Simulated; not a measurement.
# Bands, cutoff and cost in G0W0 for MgIn2S4 (Fd-3m), part 2 of 2

How do accuracy and time trade against each other in G0W0 on MgIn2S4 (Fd-3m)?

G0W0 on PBEsol, plane waves, PAW. Known limits of the many-body steps: not at the basis limit; no spin-orbit coupling; coarse k mesh.

So far. Step 4 (3600 empty bands, screening to 300 eV): Against the run with 2×2×2 mesh, 1959 empty bands, screening to 200 eV, hard PAW files, the gap moves by +0.03 eV.

## Step 5: Changing the k mesh: 4×4×4 mesh, 910 empty bands, screening to 120 eV, hard PAW files

Only the mesh changes. It samples the long-range screening, which converges on its own terms. Bands and cutoff differ from the step before, so it is read against an earlier run that matches them.

Input file input.yaml:

```yaml
crystal:
  lattice:
    - [0.0, 5.3435, 5.3435]
    - [5.3435, 0.0, 5.3435]
    - [5.3435, 5.3435, 0.0]
  atoms:
    - { symbol: Mg, position: [0.0, 0.0, 0.0] }
    - { symbol: Mg, position: [0.25, 0.25, 0.25] }
    - { symbol: In, position: [0.625, 0.625, 0.625] }
    - { symbol: In, position: [0.125, 0.625, 0.625] }
    - { symbol: In, position: [0.625, 0.625, 0.125] }
    - { symbol: In, position: [0.625, 0.125, 0.625] }
    - { symbol: S, position: [0.384, 0.384, 0.384] }
    - { symbol: S, position: [0.402, 0.866, 0.866] }
    - { symbol: S, position: [0.384, 0.384, 0.848] }
    - { symbol: S, position: [0.866, 0.402, 0.866] }
    - { symbol: S, position: [0.848, 0.384, 0.384] }
    - { symbol: S, position: [0.866, 0.866, 0.866] }
    - { symbol: S, position: [0.384, 0.848, 0.384] }
    - { symbol: S, position: [0.866, 0.866, 0.402] }
kpoints:
  mp_grid: { grid: [4, 4, 4] }
hamiltonian:
  xc: pbesol
  pseudopotentials: { kind: paw, source: dft }
scf:
  occupations: { method: fixed }
gw:
  n_empty_bands: 910
  ecut_chi: 120
  qp_bands: [v2, c2]
  qp_kpoints: band_edges
  screening: { model: contour_deformation }
```

Run with:

```
$ dft run input.yaml --threads 3 --pin off --max-ram 64512MiB --backend cuda --events-out ev --progress --plain --runs-dir out --devices 1 --max-vram 24GiB  # rebuilt from the run's record
```

Numbers of over 12 decimals in the logs are rounded to 6 here.

The log of the run:

```text
GPUs: using 1 of 1 available (devices: 1).
[...]
GPU FFT provider: cuFFT
GPU libraries: cuBLAS 13.8.2, cuFFT 12.4.0, cuSOLVER 12.3.4
Crystal: 14 atoms, lattice volume = 305.146 Å³
Basis set: ecut = 710 eV, 13323 PW (Γ)
Bands: 92, of which v1, the nominal top of the filled ones, is band 76 counted from 1 (75 counted from 0)
Symmetry: 48 space group operations
[...]
k-points: 8 of 64
[...]
1    78      9.2130    -8.7481    -3.6419   -12.7997  0.7949     9.6242     9.6226  root
[...]
7    75      6.5163   -18.3883     2.0623   -15.6704  0.7538     5.8541     5.8608  root
     7    76      6.5163   -18.3883     2.0623   -15.6704  0.7538     5.8541     5.8608  root
     7    77     10.4695   -10.2842    -4.0617   -14.8932  0.7775    11.0207    11.0168  root
     7    78     10.4695   -10.2842    -4.0617   -14.8932  0.7775    11.0207    11.0168  root
[key lines of the parts left out:]
SCF converged after 9 iterations
Free energy (F): -46493.708313 eV
Fermi energy:    6.811631 eV
```

The job ended after 1.9 min (1 × NVIDIA H100 80GB HBM3 (shared by 3 runs) with 3 threads of AMD EPYC 7R13 (Zen 3), shared host; peak memory 4.8 GiB).

Numbers from this step:

```
bands summed                                 : 986
RPA ε∞ on this mesh (eigenvalues)            : 5.987, 5.987, 5.987
plane waves in the screening matrix          : 941
G0W0 gap on the mesh                         : 2.851 eV
k of the valence top                         : 0, 0, 0
k of the conduction bottom                   : 0, 0, 0
starting gap on the mesh                     : 1.840 eV
least direct G0W0 gap on the computed points : 2.851 eV
```

Against the run with 2×2×2 mesh, 910 empty bands, screening to 120 eV, hard PAW files, the gap moves by +0.07 eV.

## Step 6: Side by side

Times are wall times on 1 × NVIDIA H100 80GB HBM3 (shared by 3 runs) with 3 threads of AMD EPYC 7R13 (Zen 3), shared host, good to a factor of about two.

| mesh | files | frequency | bands summed | cutoff (eV) | start (eV) | G0W0 (eV) | time | host memory (GiB) |
| --- | --- | --- | --- | --- | --- | --- | --- | --- |
| 2×2×2 | hard PAW | contour deformation | 986 | 120 | 1.821 | 2.785 | 18 s | 2.6 |
| 2×2×2 | hard PAW | contour deformation | 2035 | 200 | 1.821 | 2.846 | 34 s | 4.6 |
| 2×2×2 | hard PAW | contour deformation | 3676 | 300 | 1.821 | 2.874 | 79 s | 9.8 |
| 4×4×4 | hard PAW | contour deformation | 986 | 120 | 1.840 | 2.851 | 1.9 min | 4.8 |

How the two edges are built up, in eV (the quasiparticle level is the starting level plus Σx plus Σc less Vxc):

| run | edge | start | Σx | Σc | Vxc | Z | QP |
| --- | --- | --- | --- | --- | --- | --- | --- |
| 986 bands | valence top | 6.84 | -18.93 | 2.18 | -16.12 | 0.75 | 6.21 |
| 986 bands | conduction bottom | 8.66 | -8.15 | -3.67 | -12.15 | 0.79 | 9.00 |
| 2035 bands | valence top | 6.84 | -18.93 | 2.01 | -16.12 | 0.75 | 6.04 |
| 2035 bands | conduction bottom | 8.66 | -8.15 | -3.78 | -12.15 | 0.79 | 8.88 |
| 3676 bands | valence top | 6.84 | -18.93 | 1.93 | -16.12 | 0.75 | 5.96 |
| 3676 bands | conduction bottom | 8.66 | -8.15 | -3.83 | -12.15 | 0.79 | 8.84 |

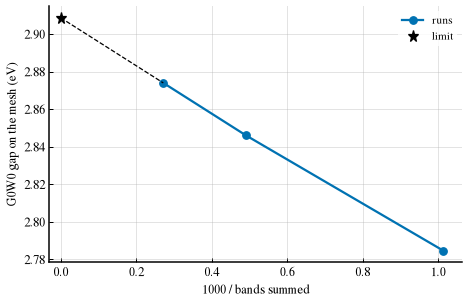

The gap against one over the number of bands; the dashed line carries the two highest rungs to the limit.

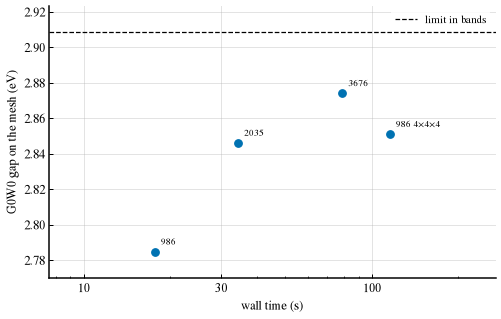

Result against wall time.

## Step 7: Results

| Item | Value |
| --- | --- |
| 986 bands, 120 eV | 2.785 eV |
| 2035 bands, 200 eV | 2.846 eV |
| 3676 bands, 300 eV | 2.874 eV |
| estimated limit in bands and cutoff | 2.91 eV |
| mesh and start | 2×2×2, PBEsol |

What this shows: A line in one over the bands through the two highest rungs gives 2.91 eV, +0.03 eV from the top rung; the pair below gives 2.90 eV, in fair agreement. The rungs stand 0.12 eV (986 bands), 0.06 eV (2035 bands) and 0.03 eV (3676 bands) from it. From 986 to 3676 bands the gap moves by +0.09 eV while the time grows 4.5-fold. Σc changes by −0.25 eV at the valence top and −0.16 eV at the conduction bottom, so the levels themselves move more than the gap between them. On the 4×4×4 mesh in place of 2×2×2 the gap differs by +0.07 eV, of which +0.02 eV is already in the start. The cheapest rung within 0.1 eV of this estimate is that with 2035 bands (34 s). Gaps are over the mesh's points; an edge off the mesh would be missed. The 2×2×2 mesh is coarse for this cell (its supercell is 15 Å along the shortest edge). The RPA ε∞ on it, from the PBEsol start, is 7.49; such meshes misread the long-range screening, most where the gap is narrow. The many-body steps are scalar-relativistic: spin-orbit coupling is not in them.

[Paths, hosts, dates, memory and timing lines, banners, echoed tables and standing remarks are left out of the program output.]

[Logs are printed without paths, hosts, clocks, repeated set-up lines and the standing remarks that a program may print on its own settings, such as how far it seeks lower states.]

[Runs of the session that timed out or met a known fault of the program may be left out.]

[Cells called generated may have been cut or substituted from an entry of the Crystallography Open Database or the Materials Project.]

[Hosts, paths, dates, database ids (printed as entryN), source tags and the programs' standing remarks are cut or masked in the printed files.]
